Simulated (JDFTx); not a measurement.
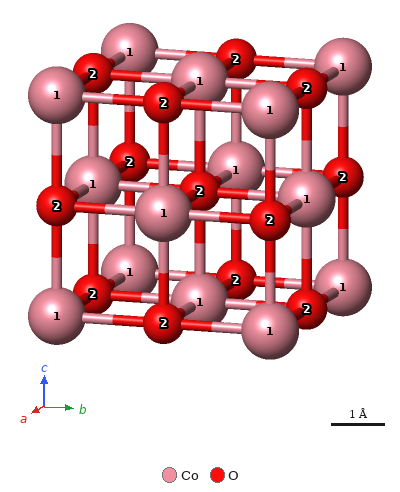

*The starting structure (ball-and-stick view of the cell 4 times as large as that of the calculation, set on its symmetry axes, seen slightly off an axis; atoms are numbered from 1 in the order of the input). An atom can appear more than once, as a periodic image.*

Near neighbours in the periodic cell (some may lie outside the picture): Co has 6 O at 2.13 Å; O has 6 Co at 2.13 Å.

## Geometry relaxation, with input and output: CoO (part 1 of 3)

The run: geometry relaxation of CoO (Fm-3m, 2 atoms in the cell). Method and program: Kohn-Sham DFT of a periodic cell, PBE, PseudoDojo-SR-PBE-0.5-standard, spin-polarised (JDFTx 1.7.0 (patched build)).

The structure derives from an entry of the Crystallography Open Database.

### Input
```
lattice \
    0.0000000000     4.0279512346     4.0279512346 \
    4.0279512346     0.0000000000     4.0279512346 \
    4.0279512346     4.0279512346     0.0000000000
coords-type Cartesian
ion Co     0.0000000000     0.0000000000     0.0000000000 1
ion O      4.0279512346     4.0279512346     4.0279512346 1

ion-species pseudo/Co.upf
ion-species pseudo/O.upf
elec-cutoff 48 384
elec-ex-corr gga-PBE
kpoint-folding 4 4 4
elec-smearing Fermi 0.0018374661
elec-n-bands 19
spintype z-spin
initial-magnetic-moments Co 2
elec-initial-magnetization 2 no
electronic-SCF nIterations 100 energyDiffThreshold 1e-09
electronic-minimize nIterations 30 energyDiffThreshold 1e-7
forces-output-coords Cartesian
lattice-minimize nIterations 40 energyDiffThreshold 1e-6

dump-name run.$VAR
dump End Ecomponents EigStats BandEigs Kpoints Forces Stress
```

Run on 1 thread of Intel Xeon (Granite Rapids), 32 GiB of memory available, shared host.

Launched with:
```bash
jdftx -c 1 -i CoO.in -o CoO.out
```

### Log
```
*************** JDFTx 1.7.0 (patched build) ***************

Input parsed successfully to the following command list (including defaults):
[... the input with its defaults ...]

---------- Setting up symmetries ----------

Found 48 point-group symmetries of the bravais lattice
Found 48 space-group symmetries with basis
Applied RMS atom displacement 0 bohrs to make symmetries exact.

---------- Initializing the Grid ----------
R =
[            0      4.02795      4.02795  ]
[      4.02795            0      4.02795  ]
[      4.02795      4.02795            0  ]
unit cell volume = 130.702
G =
[  -0.779948   0.779948   0.779948  ]
[   0.779948  -0.779948   0.779948  ]
[   0.779948   0.779948  -0.779948  ]
Minimum fftbox size, Smin = [  52  52  52  ]
Chosen fftbox size, S = [  54  54  54  ]

---------- Initializing tighter grid for wavefunction operations ----------
R =
[            0      4.02795      4.02795  ]
[      4.02795            0      4.02795  ]
[      4.02795      4.02795            0  ]
unit cell volume = 130.702
G =
[  -0.779948   0.779948   0.779948  ]
[   0.779948  -0.779948   0.779948  ]
[   0.779948   0.779948  -0.779948  ]
Minimum fftbox size, Smin = [  36  36  36  ]
Chosen fftbox size, S = [  36  36  36  ]

---------- Exchange Correlation functional ----------
Initalized PBE GGA exchange.
Initalized PBE GGA correlation.

---------- Setting up pseudopotentials ----------
Width of ionic core gaussian charges (only for fluid interactions / plotting) set to 0

Reading pseudopotential file 'pseudo/Co.upf':
  'Co' pseudopotential, 'PBE' functional
  Generated using ONCVPSP code by D. R. Hamann
  17 valence electrons, 4 orbitals, 6 projectors, 1001 radial grid points, with lMax = 2
    3S    l: 0   occupation:  2.0   eigenvalue: -3.763303
    3P    l: 1   occupation:  6.0   eigenvalue: -2.412101
    3D    l: 2   occupation:  7.0   eigenvalue: -0.301498
    4S    l: 0   occupation:  2.0   eigenvalue: -0.201022
  Core radius for overlap checks: 1.60 bohrs.

Reading pseudopotential file 'pseudo/O.upf':
  'O' pseudopotential, 'PBE' functional
  Generated using ONCVPSP code by D. R. Hamann
  6 valence electrons, 2 orbitals, 5 projectors, 936 radial grid points, with lMax = 2
    2S    l: 0   occupation:  2.0   eigenvalue: -0.880572
    2P    l: 1   occupation:  4.0   eigenvalue: -0.331869
  Core radius for overlap checks: 1.39 bohrs.

Initialized 2 species with 2 total atoms.

Folded 1 k-points by 4x4x4 to 64 k-points.

---------- Setting up k-points, bands, fillings ----------
Reduced to 8 k-points under symmetry.
Computing the number of bands and number of electrons
Calculating initial fillings.
nElectrons:  23.000000   nBands: 19   nStates: 16

----- Setting up reduced wavefunction bases (one per k-point) -----
average nbasis = 2078.422 , ideal nbasis = 2076.053

---------- Setting up ewald sum ----------
Optimum gaussian width for ewald sums = 1.829426 bohr.
Real space sum over 1331 unit cells with max indices [  5  5  5  ]
Reciprocal space sum over 2197 terms with max indices [  6  6  6  ]

---------- Allocating electronic variables ----------
Initializing wave functions:  linear combination of atomic orbitals
Note: number of bands (19) exceeds available atomic orbitals (14)
Co (M=2) pseudo-atom majority spin occupations:   s ( 1 0.5 )  p ( 3 )  d ( 5 )
Co (M=2) pseudo-atom minority spin occupations:   s ( 1 0 )  p ( 3 )  d ( 3.5 )
O pseudo-atom occupations:   s ( 2 )  p ( 4 )
	FillingsUpdate:  mu: +1.150144841  nElectrons: 23.000000  magneticMoment: [ Abs: 0.37445  Tot: +0.37289 ]
LCAOMinimize: Iter:   0  F: -149.5314988831061953  |grad|_K:  5.678e-02  alpha:  1.000e+00
	FillingsUpdate:  mu: +1.123596129  nElectrons: 23.000000  magneticMoment: [ Abs: 0.39067  Tot: +0.39067 ]
LCAOMinimize: Iter:   1  F: -155.5451384868830473  |grad|_K:  4.244e-02  alpha:  3.432e-01  linmin: -1.732e-01  cgtest:  4.674e-01
	FillingsUpdate:  mu: +0.585624173  nElectrons: 23.000000  magneticMoment: [ Abs: 2.38022  Tot: +2.38022 ]
[... 40 lines of inner loops ...]
LCAOMinimize: 	Predicted alpha/alphaT>3.000000, increasing alphaT to 1.020516e+00.
	FillingsUpdate:  mu: +0.535966424  nElectrons: 23.000000  magneticMoment: [ Abs: 2.93894  Tot: +2.92324 ]
LCAOMinimize: Iter:  18  F: -158.4442403221228801  |grad|_K:  2.468e-06  alpha:  1.184e+00  linmin: -3.390e-04  cgtest:  4.264e-02
LCAOMinimize: Converged (|Delta F|<1.000000e-06 for 2 iters).

--------- Lattice Minimization ---------

-------- Electronic minimization -----------
Will mix electronic density at each iteration.
	FillingsUpdate:  mu: +0.535966424  nElectrons: 23.000000  magneticMoment: [ Abs: 2.93894  Tot: +2.92324 ]
	FillingsUpdate:  mu: +0.534207855  nElectrons: 23.000000  magneticMoment: [ Abs: 2.93894  Tot: +2.92324 ]
SCF: Cycle:  0   F: -158.466415385841458   dF: -2.218e-02   |Residual|: 7.170e-02   |deigs|: 8.165e-02
	FillingsUpdate:  mu: +0.519146527  nElectrons: 23.000000  magneticMoment: [ Abs: 2.92026  Tot: +2.89810 ]
SCF: Cycle:  1   F: -158.468833435493309   dF: -2.418e-03   |Residual|: 1.734e-02   |deigs|: 1.598e-02
	FillingsUpdate:  mu: +0.519771233  nElectrons: 23.000000  magneticMoment: [ Abs: 2.89212  Tot: +2.87066 ]
SCF: Cycle:  2   F: -158.468849630527444   dF: -1.620e-05   |Residual|: 1.887e-02   |deigs|: 2.222e-03
	FillingsUpdate:  mu: +0.519270984  nElectrons: 23.000000  magneticMoment: [ Abs: 2.91558  Tot: +2.89532 ]
SCF: Cycle:  3   F: -158.468988412200474   dF: -1.388e-04   |Residual|: 5.901e-03   |deigs|: 1.073e-03
	FillingsUpdate:  mu: +0.519914171  nElectrons: 23.000000  magneticMoment: [ Abs: 2.93352  Tot: +2.91136 ]
SCF: Cycle:  4   F: -158.468993121515922   dF: -4.709e-06   |Residual|: 3.250e-03   |deigs|: 5.740e-04
	FillingsUpdate:  mu: +0.519980002  nElectrons: 23.000000  magneticMoment: [ Abs: 2.94515  Tot: +2.92235 ]
SCF: Cycle:  5   F: -158.468995197957355   dF: -2.076e-06   |Residual|: 1.160e-03   |deigs|: 3.162e-04
	FillingsUpdate:  mu: +0.519903617  nElectrons: 23.000000  magneticMoment: [ Abs: 2.94190  Tot: +2.91934 ]
SCF: Cycle:  6   F: -158.468995301310457   dF: -1.034e-07   |Residual|: 5.905e-04   |deigs|: 2.232e-04
	FillingsUpdate:  mu: +0.519966444  nElectrons: 23.000000  magneticMoment: [ Abs: 2.94052  Tot: +2.91797 ]
SCF: Cycle:  7   F: -158.468995470346385   dF: -1.690e-07   |Residual|: 1.374e-04   |deigs|: 2.298e-04
	FillingsUpdate:  mu: +0.519974760  nElectrons: 23.000000  magneticMoment: [ Abs: 2.94023  Tot: +2.91770 ]
SCF: Cycle:  8   F: -158.468995474828404   dF: -4.482e-09   |Residual|: 9.404e-05   |deigs|: 1.887e-04
	FillingsUpdate:  mu: +0.519969819  nElectrons: 23.000000  magneticMoment: [ Abs: 2.94005  Tot: +2.91754 ]
SCF: Cycle:  9   F: -158.468995474950589   dF: -1.222e-10   |Residual|: 7.341e-05   |deigs|: 1.549e-04
	FillingsUpdate:  mu: +0.519972019  nElectrons: 23.000000  magneticMoment: [ Abs: 2.93983  Tot: +2.91733 ]
SCF: Cycle: 10   F: -158.468995476896737   dF: -1.946e-09   |Residual|: 3.978e-06   |deigs|: 3.854e-04
	FillingsUpdate:  mu: +0.519972024  nElectrons: 23.000000  magneticMoment: [ Abs: 2.93981  Tot: +2.91732 ]
SCF: Cycle: 11   F: -158.468995476911516   dF: -1.478e-11   |Residual|: 2.575e-06   |deigs|: 1.304e-04
	FillingsUpdate:  mu: +0.519971922  nElectrons: 23.000000  magneticMoment: [ Abs: 2.93982  Tot: +2.91732 ]
SCF: Cycle: 12   F: -158.468995476914898   dF: -3.382e-12   |Residual|: 8.502e-07   |deigs|: 3.884e-04
SCF: Converged (|Delta E|<1.000000e-09 for 2 iters).

Setting wave functions to eigenvectors of Hamiltonian
# Lattice vectors:
R =
[            0      4.02795      4.02795  ]
[      4.02795            0      4.02795  ]
[      4.02795      4.02795            0  ]
unit cell volume = 130.702

# Strain tensor in Cartesian coordinates:
[            0            0            0  ]
[            0            0            0  ]
[            0            0            0  ]

# Stress tensor in Cartesian coordinates [Eh/a0^3]:
[  8.53469e-05            0            0  ]
[            0  8.53469e-05            0  ]
[            0            0  8.53469e-05  ]

# Ionic positions in cartesian coordinates:
ion Co   0.000000000000000   0.000000000000000   0.000000000000000 1
ion O   4.027951234600000   4.027951234600000   4.027951234600000 1

# Forces in Cartesian coordinates:
force Co   0.000000000000000  -0.000000000000000   0.000000000000000 1
force O   0.000000000000000   0.000000000000000  -0.000000000000000 1

# Energy components:
   Eewald =     -106.2814308603418851
       EH =       45.6797820939952857
     Eloc =     -134.2869239089570783
      Enl =      -21.7194490718851156
      Exc =      -32.2326441234037944
 Exc_core =       11.0641215087940914
       KE =       79.3092669954287430
-------------------------------------
     Etot =     -158.4672773663697569
       TS =        0.0017181105451522
-------------------------------------
        F =     -158.4689954769148983

LatticeMinimize: Iter:   0  F: -158.468995476914898  |grad|_K:  3.807e-03

#--- Lowdin population analysis ---
# oxidation-state Co +1.121
# magnetic-moments Co +2.547
# oxidation-state O -1.000
# magnetic-moments O +0.377

-------- Electronic minimization -----------
Will mix electronic density at each iteration.
	FillingsUpdate:  mu: +0.519971922  nElectrons: 23.000000  magneticMoment: [ Abs: 2.93600  Tot: +2.91353 ]
	FillingsUpdate:  mu: +0.521015676  nElectrons: 23.000000  magneticMoment: [ Abs: 2.93983  Tot: +2.91732 ]
SCF: Cycle:  0   F: -158.469007110947018   dF: +1.817e-06   |Residual|: 1.268e-03   |deigs|: 1.624e-04
	FillingsUpdate:  mu: +0.520814251  nElectrons: 23.000000  magneticMoment: [ Abs: 2.94115  Tot: +2.91865 ]
SCF: Cycle:  1   F: -158.469005947595150   dF: +1.163e-06   |Residual|: 2.797e-03   |deigs|: 2.590e-04
	FillingsUpdate:  mu: +0.520887884  nElectrons: 23.000000  magneticMoment: [ Abs: 2.93870  Tot: +2.91609 ]
SCF: Cycle:  2   F: -158.469008731986207   dF: -2.784e-06   |Residual|: 1.340e-03   |deigs|: 1.194e-04
	FillingsUpdate:  mu: +0.520927062  nElectrons: 23.000000  magneticMoment: [ Abs: 2.93578  Tot: +2.91331 ]
SCF: Cycle:  3   F: -158.469009417264203   dF: -6.853e-07   |Residual|: 5.009e-04   |deigs|: 7.850e-05
	FillingsUpdate:  mu: +0.520922982  nElectrons: 23.000000  magneticMoment: [ Abs: 2.93407  Tot: +2.91168 ]
SCF: Cycle:  4   F: -158.469009454405352   dF: -3.714e-08   |Residual|: 2.164e-04   |deigs|: 2.780e-05
	FillingsUpdate:  mu: +0.520927176  nElectrons: 23.000000  magneticMoment: [ Abs: 2.93321  Tot: +2.91087 ]
SCF: Cycle:  5   F: -158.469009466646668   dF: -1.224e-08   |Residual|: 4.547e-05   |deigs|: 1.851e-05
	FillingsUpdate:  mu: +0.520929587  nElectrons: 23.000000  magneticMoment: [ Abs: 2.93358  Tot: +2.91123 ]
SCF: Cycle:  6   F: -158.469009467345870   dF: -6.992e-10   |Residual|: 1.274e-05   |deigs|: 1.592e-05
	FillingsUpdate:  mu: +0.520929172  nElectrons: 23.000000  magneticMoment: [ Abs: 2.93359  Tot: +2.91124 ]
SCF: Cycle:  7   F: -158.469009467488547   dF: -1.427e-10   |Residual|: 8.373e-06   |deigs|: 1.305e-05
SCF: Converged (|Delta E|<1.000000e-09 for 2 iters).

Setting wave functions to eigenvectors of Hamiltonian
LatticeMinimize: 	Wolfe criterion not satisfied: alpha: 1  (E-E0)/|gdotd0|: -0.965225  gdotd/gdotd0: 0.925271 (taking cubic step)

-------- Electronic minimization -----------
Will mix electronic density at each iteration.
	FillingsUpdate:  mu: +0.520929172  nElectrons: 23.000000  magneticMoment: [ Abs: 2.92598  Tot: +2.90368 ]
	FillingsUpdate:  mu: +0.523016117  nElectrons: 23.000000  magneticMoment: [ Abs: 2.93362  Tot: +2.91124 ]
SCF: Cycle:  0   F: -158.469025162608318   dF: +7.083e-06   |Residual|: 2.506e-03   |deigs|: 1.307e-05
	FillingsUpdate:  mu: +0.522621240  nElectrons: 23.000000  magneticMoment: [ Abs: 2.93619  Tot: +2.91385 ]
SCF: Cycle:  1   F: -158.469020039441460   dF: +5.123e-06   |Residual|: 5.765e-03   |deigs|: 4.900e-04
	FillingsUpdate:  mu: +0.522762321  nElectrons: 23.000000  magneticMoment: [ Abs: 2.93124  Tot: +2.90867 ]
SCF: Cycle:  2   F: -158.469031197664947   dF: -1.116e-05   |Residual|: 2.893e-03   |deigs|: 2.191e-04
	FillingsUpdate:  mu: +0.522839306  nElectrons: 23.000000  magneticMoment: [ Abs: 2.92503  Tot: +2.90272 ]
SCF: Cycle:  3   F: -158.469034192356105   dF: -2.995e-06   |Residual|: 1.198e-03   |deigs|: 1.545e-04
	FillingsUpdate:  mu: +0.522830140  nElectrons: 23.000000  magneticMoment: [ Abs: 2.92098  Tot: +2.89885 ]
SCF: Cycle:  4   F: -158.469034401065329   dF: -2.087e-07   |Residual|: 5.692e-04   |deigs|: 5.595e-05
	FillingsUpdate:  mu: +0.522840438  nElectrons: 23.000000  magneticMoment: [ Abs: 2.91839  Tot: +2.89640 ]
SCF: Cycle:  5   F: -158.469034488373381   dF: -8.731e-08   |Residual|: 1.135e-04   |deigs|: 4.143e-05
	FillingsUpdate:  mu: +0.522847185  nElectrons: 23.000000  magneticMoment: [ Abs: 2.91937  Tot: +2.89735 ]
SCF: Cycle:  6   F: -158.469034492628026   dF: -4.255e-09   |Residual|: 2.857e-05   |deigs|: 1.669e-05
	FillingsUpdate:  mu: +0.522846494  nElectrons: 23.000000  magneticMoment: [ Abs: 2.91944  Tot: +2.89741 ]
SCF: Cycle:  7   F: -158.469034493314865   dF: -6.868e-10   |Residual|: 1.875e-05   |deigs|: 1.200e-05
	FillingsUpdate:  mu: +0.522844703  nElectrons: 23.000000  magneticMoment: [ Abs: 2.91942  Tot: +2.89739 ]
SCF: Cycle:  8   F: -158.469034493651662   dF: -3.368e-10   |Residual|: 1.373e-05   |deigs|: 2.252e-04
SCF: Converged (|Delta E|<1.000000e-09 for 2 iters).

Setting wave functions to eigenvectors of Hamiltonian
# Lattice vectors:
R =
[            0      4.02272      4.02272  ]
[      4.02272            0      4.02272  ]
[      4.02272      4.02272            0  ]
unit cell volume = 130.193

# Strain tensor in Cartesian coordinates:
[  -0.00129901            0            0  ]
[            0  -0.00129901            0  ]
[            0            0  -0.00129901  ]

# Stress tensor in Cartesian coordinates [Eh/a0^3]:
[  6.77687e-05            0            0  ]
[            0  6.77687e-05            0  ]
[            0            0  6.77687e-05  ]

# Ionic positions in cartesian coordinates:
ion Co   0.000000000000000   0.000000000000000  -0.000000000000000 1
ion O   4.022718901249505   4.022718901249505   4.022718901249505 1

# Forces in Cartesian coordinates:
force Co  -0.000000000000000   0.000000000000000  -0.000000000000000 1
force O  -0.000000000000000  -0.000000000000000   0.000000000000000 1
```
